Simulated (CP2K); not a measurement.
# A workflow on C2H3Cl3 (1,1,2-trichloroethane)

Aim: a structure relaxation (PM6), then vibrational wavenumbers of C2H3Cl3 (1,1,2-trichloroethane). 

Program for the calculation: CP2K 2026.2.

6 further runs of the same task are left out: 2 that didn't finish, 4 set aside as unsound or not needed.

**What was measured.**

CRC Handbook of Chemistry and Physics quotes, for the gas at 298.15 K: heat of formation -36.2 kcal/mol.

The runs below are set against these values where they give the same quantity.

## 1. The system as given

C2H3Cl3: 8 atoms, total charge 0, spin state singlet. SMILES: `ClCC(Cl)Cl`. The shape is that of a GFN2-xTB optimisation. This is one conformer, not always the lowest. The run starts from this shape.

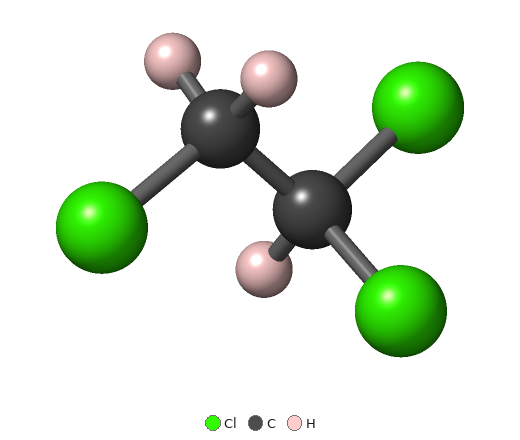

Viewed from a chosen angle; chlorine green, carbon dark grey, hydrogen pink.

## 2. A structure relaxation at PM6 (run 1)

The input, mol.inp:

```
&GLOBAL
 PROJECT mol
 RUN_TYPE GEO_OPT
 PRINT_LEVEL LOW
&END

! ionic moves
&MOTION
 &GEO_OPT
  OPTIMIZER LBFGS
  MAX_ITER 100
  MAX_FORCE 1.0E-04
  RMS_FORCE 6.7E-05
 &END
 &PRINT
  &TRAJECTORY
   &EACH
    GEO_OPT 1
   &END
  &END
  &FORCES ON
   &EACH
    GEO_OPT 1
   &END
  &END
  &RESTART OFF
  &END
  &RESTART_HISTORY OFF
  &END
 &END
&END

&FORCE_EVAL
 METHOD QUICKSTEP
 &DFT
  ! Quickstep
  &QS
   METHOD PM6
   EPS_DEFAULT 1.0E-10
   &SE
    &COULOMB
     CUTOFF [angstrom] 50
     RC_RANGE [angstrom] 0
    &END
    &EXCHANGE
     CUTOFF [angstrom] 50
     RC_RANGE [angstrom] 0
    &END
   &END
  &END
  &POISSON
   PERIODIC NONE
   POISSON_SOLVER ANALYTIC
  &END
  ! SCF settings
  &SCF
   SCF_GUESS ATOMIC
   EPS_SCF 1.0E-07
   MAX_SCF 100
   ADDED_MOS 2
   &DIAGONALIZATION
    ALGORITHM STANDARD
   &END
   &MIXING
    METHOD DIRECT_P_MIXING
    ALPHA 0.4
   &END
  &END
  &PRINT
   &MOMENTS
    PERIODIC F
    REFERENCE COM
    MAX_MOMENT 1
   &END
   &MULLIKEN OFF
   &END
   &HIRSHFELD OFF
   &END
  &END
 &END
 &SUBSYS
  &CELL
   ABC 13.2 12.3 12.6
   PERIODIC NONE
  &END
  &COORD
   UNIT bohr
   Cl    -3.1130403    -1.9987255     1.6754501
   C     -1.4437319     0.3958787     0.0045542
   C      1.3043646    -0.3569693    -0.2566626
   Cl     2.8215123    -0.4113934     2.7379297
   Cl     2.8514266     1.8601330    -2.2618321
   H     -2.3118531     0.5816010    -1.8555032
   H     -1.6332525     2.1554027     1.0593805
   H      1.5245554    -2.2259273    -1.1033166
  &END
  &TOPOLOGY
   &CENTER_COORDINATES
   &END
  &END
 &END
&END
```

Launch:

```console
OMP_NUM_THREADS=1 cp2k.psmp mol.inp > mol.out
```

Log:

```text
CP2K| version string:                                       CP2K version 2026.2
 CP2K| Input file name                                                   mol.inp

 GLOBAL| Basis set file name                                           BASIS_SET
 GLOBAL| Potential file name                                           POTENTIAL
 GLOBAL| Coordinate file name                                      __STD_INPUT__
 GLOBAL| Method name                                                        CP2K
 GLOBAL| Project name                                                        mol
 GLOBAL| Run type                                                        GEO_OPT
 GLOBAL| FFT library                                                       FFTW3
 GLOBAL| Diagonalization library                                       ScaLAPACK
 GLOBAL| Global print level                                                  LOW
 GLOBAL| Total number of message passing processes                             1
 GLOBAL| Number of threads for this process                                    1
 GLOBAL| CPU model name                          Intel(R) Xeon(R) Platinum 8488C

 GENERATE|  Preliminary Number of Bonds generated:                             0
 GENERATE|  Achieved consistency in connectivity generation.

                                   2008 - 2015

 SEMIEMPIRICAL|                             Coulomb Integral cutoff/taper values
 SEMIEMPIRICAL| Cutoff [a.u.]                                             94.486
 SEMIEMPIRICAL| Taper  [a.u.]                                             94.486
 SEMIEMPIRICAL| Range  [a.u.]                                              0.000

 SEMIEMPIRICAL|                            Exchange Integral cutoff/taper values
 SEMIEMPIRICAL| Cutoff [a.u.]                                             94.486
 SEMIEMPIRICAL| Taper  [a.u.]                                             94.486
 SEMIEMPIRICAL| Range  [a.u.]                                              0.000

 TOTAL NUMBERS AND MAXIMUM NUMBERS

  Total number of            - Atomic kinds:                                   3
                             - Atoms:                                          8
                             - Shell sets:                                    16
                             - Shells:                                        16
                             - Primitive Cartesian functions:                 96
                             - Cartesian basis functions:                     41
                             - Spherical basis functions:                     38

  Maximum angular momentum of the orbital basis functions:                     2

 SCF PARAMETERS         Density guess:                                    ATOMIC
                        --------------------------------------------------------
                        max_scf:                                             100
                        max_scf_history:                                       0
                        max_diis:                                              4
                        --------------------------------------------------------
                        eps_scf:                                        1.00E-07
                        eps_scf_history:                                0.00E+00
                        eps_diis:                                       1.00E-01
                        eps_eigval:                                     1.00E-05
                        --------------------------------------------------------
                        level_shift [a.u.]:                             0.000000
                        added MOs                                         2    0
                        --------------------------------------------------------
                        Mixing method:                           DIRECT_P_MIXING
                        --------------------------------------------------------
                        No outer SCF

 *******************************************************************************
 ***                     STARTING GEOMETRY OPTIMIZATION                      ***
 ***                                 L-BFGS                                  ***
 *******************************************************************************

 L-BFGS| RUNNING THE L-BFGS-B CODE
 L-BFGS| Machine precision = 2.220D-16

 L-BFGS| N =           24    M =            5
 L-BFGS| This problem is unconstrained.

 L-BFGS| At X0         0 variables are exactly at the bounds

 --------------------------
 OPTIMIZATION STEP:      1
 --------------------------

 Extrapolation method: initial_guess

 Number of electrons:                                                         32
 Number of occupied orbitals:                                                 16
 Number of molecular orbitals:                                                18

 Number of orbital functions:                                                 38
 Number of independent orbital functions:                                     38

 SCF WAVEFUNCTION OPTIMIZATION

[... 33 lines left out ...]
 SE_DIPOLE| Dipole type                                             non-periodic
[... 49 lines left out ...]
 SE_DIPOLE| Moment [a.u.]           0.32219765      -0.06937769       0.47168316
[... 47 lines left out ...]
 SE_DIPOLE| Moment [Debye]          0.80951912      -0.17830214       1.19184922
[... 27 lines left out ...]
 OPT| Convergence limit for RMS gradient                            0.0000670000
[... 52 lines left out ...]
 SE_DIPOLE| Derivative [a.u.]       0.00000000       0.00000000       0.00000000
[... 27 lines left out ...]
 OPT| RMS gradient is converged                                               NO
[... 62 lines left out ...]
 OPT| Total energy [hartree]                                      -38.5740670285
[... 37 lines left out ...]
  Step     Update method      Time    Convergence         Total energy    Change
[... 48 lines left out ...]
 OPT| Convergence limit for maximum step size                       0.0030000000
[... 46 lines left out ...]
  *** SCF run converged in    12 steps ***
[... 30 lines left out ...]
 OPT| Maximum step size is converged                                          NO
[... 52 lines left out ...]
  Total energy [eV]:                                        -1049.65633776878258
[... 26 lines left out ...]
 OPT| Convergence limit for RMS step size                           0.0015000000
[... 53 lines left out ...]
  Heat of formation [kcal/mol]:                               -32.60899836409610
[... 24 lines left out ...]
 OPT| RMS step size is converged                                              NO
[... 51 lines left out ...]
 SE_DIPOLE| Dipole type                                             non-periodic
[... 25 lines left out ...]
 OPT| Convergence limit for maximum gradient                        0.0001000000
[... 53 lines left out ...]
 SE_DIPOLE| Moment [a.u.]           0.33893625      -0.05658730       0.45847598
[... 25 lines left out ...]
 OPT| Maximum gradient is converged                                           NO
[... 51 lines left out ...]
 SE_DIPOLE| Moment [Debye]          0.84773367      -0.15245217       1.14736697
[... 27 lines left out ...]
 OPT| Convergence limit for RMS gradient                            0.0000670000
[... 49 lines left out ...]
 SE_DIPOLE| Derivative [a.u.]       0.00000000       0.00000000       0.00000000
[... 27 lines left out ...]
 OPT| RMS gradient is converged                                               NO
[... 56 lines left out ...]
 OPT| Total energy [hartree]                                      -38.5744044370
[... 37 lines left out ...]
  Step     Update method      Time    Convergence         Total energy    Change
[... 60 lines left out ...]
  *** SCF run converged in    13 steps ***
[... 30 lines left out ...]
 OPT| Maximum step size is converged                                          NO
[... 54 lines left out ...]
  Total energy [eV]:                                        -1049.66499352785036
[... 26 lines left out ...]
 OPT| Convergence limit for RMS step size                           0.0015000000
[... 54 lines left out ...]
  Heat of formation [kcal/mol]:                               -32.82707179878458
[... 24 lines left out ...]
 OPT| RMS step size is converged                                              NO
[... 53 lines left out ...]
 SE_DIPOLE| Dipole type                                             non-periodic
[... 25 lines left out ...]
 OPT| Convergence limit for maximum gradient                        0.0001000000
[... 50 lines left out ...]
 SE_DIPOLE| Moment [a.u.]           0.32311401      -0.07846691       0.35687387
[... 25 lines left out ...]
 OPT| Maximum gradient is converged                                           NO
[... 50 lines left out ...]
 SE_DIPOLE| Moment [Debye]          0.83257598      -0.20160275       0.90249838
[... 27 lines left out ...]
 OPT| Convergence limit for RMS gradient                            0.0000670000
[... 48 lines left out ...]
 SE_DIPOLE| Derivative [a.u.]       0.00000000       0.00000000       0.00000000
[... 27 lines left out ...]
 OPT| RMS gradient is converged                                               NO
[... 56 lines left out ...]
 OPT| Total energy [hartree]                                      -38.5745968923
[... 37 lines left out ...]
  Step     Update method      Time    Convergence         Total energy    Change
[... 42 lines left out ...]
 OPT| Convergence limit for maximum step size                       0.0030000000
[... 44 lines left out ...]
  *** SCF run converged in    10 steps ***
[... 6 lines left out ...]
  Total energy [eV]:                                        -1049.66819965394711

  Atomic reference energy [eV]:                              1048.24258935978855
  Heat of formation [kcal/mol]:                               -32.87535698280234

 SE_DIPOLE| Dipole type                                             non-periodic
 SE_DIPOLE| Moment [a.u.]           0.32615958      -0.08518313       0.34893999
 SE_DIPOLE| Moment [Debye]          0.82901488      -0.21651390       0.88691690
 SE_DIPOLE| Derivative [a.u.]       0.00000000       0.00000000       0.00000000

 ENERGY| Total FORCE_EVAL ( QS ) energy [hartree]            -38.574598233857948

 L-BFGS| At iterate   22    f= -3.85746D+01    |proj g|=  9.35561D-05

 OPT| **************************************************************************
 OPT| Step number                                                             22
 OPT| Optimization method                                                  LBFGS
 OPT| Total energy [hartree]                                      -38.5745982339
 OPT| Effective energy change [hartree]                            -0.0000005817
 OPT| Decrease in energy                                                     YES
 OPT| Used time [s]                                                        0.025
 OPT|
 OPT| Maximum step size                                             0.0011160307
 OPT| Convergence limit for maximum step size                       0.0030000000
 OPT| Maximum step size is converged                                         YES
 OPT|
 OPT| RMS step size                                                 0.0004658113
 OPT| Convergence limit for RMS step size                           0.0015000000
 OPT| RMS step size is converged                                             YES
 OPT|
 OPT| Maximum gradient                                              0.0000935561
 OPT| Convergence limit for maximum gradient                        0.0001000000
 OPT| Maximum gradient is converged                                          YES
 OPT|
 OPT| RMS gradient                                                  0.0000437985
 OPT| Convergence limit for RMS gradient                            0.0000670000
 OPT| RMS gradient is converged                                              YES
 OPT| **************************************************************************
 OPT| Estimated peak process memory after this step [MiB]                    189

 *******************************************************************************
 ***                    GEOMETRY OPTIMIZATION COMPLETED                      ***
 *******************************************************************************

 write_final_structure: Optimization converged, writing XYZ file gladly:
  mol-FINAL-1_22.xyz

 write_final_structure: Optimization converged, writing CIF file gladly:
  mol-FINAL-1_22.cif

 write_final_structure: Done!

                    Reevaluating energy at the minimum

 Extrapolation method: ASPC

 Number of electrons:                                                         32
 Number of occupied orbitals:                                                 16
 Number of molecular orbitals:                                                18

 Number of orbital functions:                                                 38
 Number of independent orbital functions:                                     38

 SCF WAVEFUNCTION OPTIMIZATION

  Step     Update method      Time    Convergence         Total energy    Change
  ------------------------------------------------------------------------------
     1 P_Mix/Diag. 0.40E+00    0.0     0.00073367       -38.5745919250 -3.86E+01
     2 P_Mix/Diag. 0.40E+00    0.0     0.00056520       -38.5745938344 -1.91E-06
     3 DIIS/Diag.  0.85E-04    0.0     0.00070521       -38.5745952426 -1.41E-06
     4 DIIS/Diag.  0.35E-04    0.0     0.00008125       -38.5745982162 -2.97E-06
     5 DIIS/Diag.  0.55E-04    0.0     0.00005885       -38.5745981884  2.78E-08
     6 DIIS/Diag.  0.41E-04    0.0     0.00016721       -38.5745982092 -2.08E-08
     7 DIIS/Diag.  0.11E-05    0.0     0.00000324       -38.5745982338 -2.46E-08
     8 DIIS/Diag.  0.57E-06    0.0     0.00000200       -38.5745982339 -1.74E-11
     9 DIIS/Diag.  0.20E-06    0.0     0.00000054       -38.5745982339 -4.38E-12
    10 DIIS/Diag.  0.44E-07    0.0     0.00000007       -38.5745982339 -4.62E-13

  *** SCF run converged in    10 steps ***

  Core-core repulsion energy [eV]:                           2216.49268499723939
  Core Hamiltonian energy [eV]:                             -1661.73321512318785
  Two-electron integral energy [eV]:                        -3208.85533905599323
  Electronic energy [eV]:                                   -3266.16088465118492

  Total energy [eV]:                                        -1049.66819965394529

  Atomic reference energy [eV]:                              1048.24258935978855
  Heat of formation [kcal/mol]:                               -32.87535698275775

 SE_DIPOLE| Dipole type                                             non-periodic
 SE_DIPOLE| Moment [a.u.]           0.32615981      -0.08518293       0.34894009
 SE_DIPOLE| Moment [Debye]          0.82901547      -0.21651340       0.88691715
 SE_DIPOLE| Derivative [a.u.]       0.00000000       0.00000000       0.00000000

 ENERGY| Total FORCE_EVAL ( QS ) energy [hartree]            -38.574598233857877

 MEMORY| Estimated peak process memory [MiB]                                 189

 -------------------------------------------------------------------------------
 -                                                                             -
 -                                T I M I N G                                  -
 -                                                                             -
 -------------------------------------------------------------------------------
 SUBROUTINE                       CALLS  ASD         SELF TIME        TOTAL TIME
                                MAXIMUM       AVERAGE  MAXIMUM  AVERAGE  MAXIMUM
 CP2K                                 1  1.0    0.006    0.006    1.036    1.036
 cp_geo_opt                           1  2.0    0.000    0.000    1.020    1.020
 geoopt_lbfgs                         1  3.0    0.001    0.001    1.020    1.020
 cp_eval_at                          26  5.0    0.004    0.004    1.010    1.010
 cp_opt_gopt_step                    22  4.0    0.004    0.004    0.997    0.997
 qs_forces                           25  6.0    0.002    0.002    0.984    0.984
 qs_energies                         26  6.9    0.001    0.001    0.903    0.903
 scf_env_do_scf                      26  7.9    0.001    0.001    0.821    0.821
 scf_env_do_scf_inner_loop          329  8.9    0.020    0.020    0.820    0.820
 qs_scf_new_mos                     329  9.9    0.004    0.004    0.563    0.563
 calculate_dm_sparse                354 10.9    0.002    0.002    0.311    0.311
 cp_dbcsr_plus_fm_fm_t              354 11.9    0.005    0.005    0.308    0.308
 rebuild_ks_matrix                  354 10.7    0.001    0.001    0.255    0.255
 build_se_fock_matrix               354 11.7    0.005    0.005    0.254    0.254
 dbcsr_multiply_generic             354 12.9    0.013    0.013    0.223    0.223
 -------------------------------------------------------------------------------

 -------------------------------------------------------------------------------
```

It took 2 s on 1 thread of Intel Xeon Platinum 8488C (Sapphire Rapids), shared host; peak memory 0.19 GiB.

Step by step:

```tsv
step	energy from the first frame kept (eV)	largest force (eV/Å)
1	0.0000	0.4566
2	-0.0075	0.2750
3	-0.0148	0.1141
4	-0.0161	0.1887
5	-0.0171	0.0510
6	-0.0174	0.0424
7	-0.0177	0.0444
8	-0.0182	0.0470
9	-0.0191	0.1475
10	-0.0205	0.0858
11	-0.0219	0.0874
12	-0.0240	0.1059
13	-0.0249	0.1640
14	-0.0261	0.0679
15	-0.0272	0.0717
16	-0.0279	0.0942
17	-0.0285	0.0634
18	-0.0289	0.0590
19	-0.0292	0.0224
20	-0.0292	0.0113
21	-0.0293	0.0216
22	-0.0293	0.0055
23	-0.0293	0.0055
```

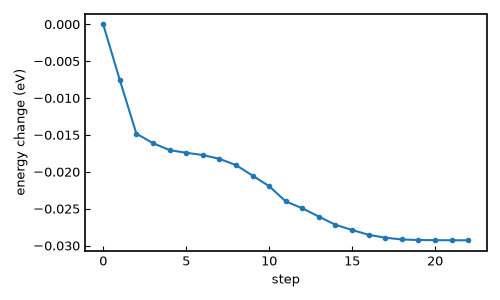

Energy along the run.

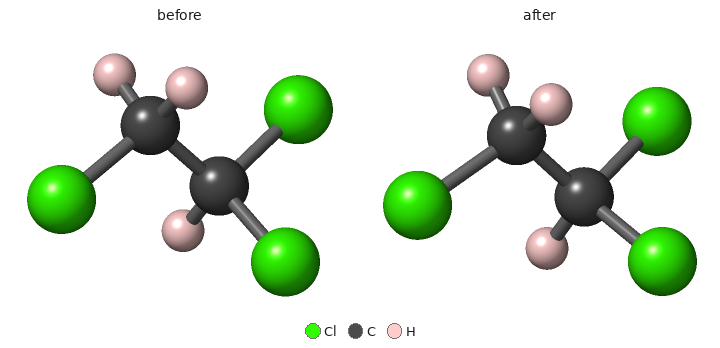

Before and after, at one scale.

After the run. Bond lengths: Cl1–C2 1.783 Å, C2–C3 1.517 Å, C3–Cl4 1.774 Å, C3–Cl5 1.782 Å, C2–H6 1.113 Å, C2–H7 1.112 Å, C3–H8 1.119 Å. Some angles: Cl1–C2–C3 109.5°, C2–C3–Cl4 111.3°, C2–C3–Cl5 108.6°, Cl4–C3–Cl5 106.4°, Cl1–C2–H6 107.4°, Cl1–C2–H7 108.5°, C3–C2–H6 111.7°, C3–C2–H7 112.4°, C2–C3–H8 113.4°, Cl4–C3–H8 108.5°.

[end of part 1 of 2]
